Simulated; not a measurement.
# Atoms in Ga₃Pt₅

Ga₃Pt₅, orthorhombic, space group Cmmm (No. 65), a = 7.502 Å, b = 8.002 Å and c = 3.963 Å. Cell and atoms were relaxed with r²SCAN.

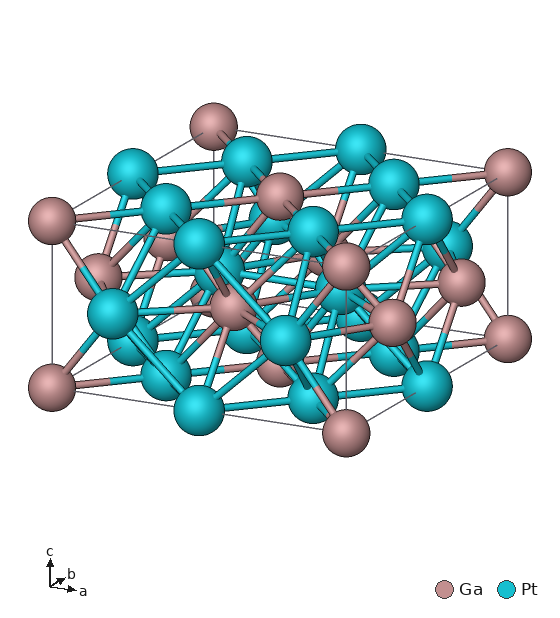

The frame is the conventional cell.

Of the 6 Ga atoms in the cell, 2 have eight Pt neighbours, four at 2.51 Å and four at 2.74 Å. The other 4 have ten Pt neighbours, two at 2.62 Å and eight at 2.74–2.79 Å. Of the 10 Pt atoms in the cell, 2 have eight Pt and four Ga neighbours, eight at 2.62–2.74 Å and four at 2.96 Å, at the corners of a distorted cuboctahedron. 4 have six Pt and six Ga neighbours, 2.74–2.84 Å away, at the corners of a cuboctahedron. The other 4 have seven Pt and six Ga neighbours, 2.51–3.09 Å away.

With 2 formula units in a cell of 237.9 Å³ the density is 16.53 g/cm³. Whether Ga₃Pt₅ takes this structure at room conditions isn't tested here.

Cost of the run (cell relaxation, r2SCAN, Ga3Pt5, 8 atoms, k-mesh 7×7×10, cutoff 500 eV): 85 s of wall time on 4 threads of Arm Neoverse V2, shared host.
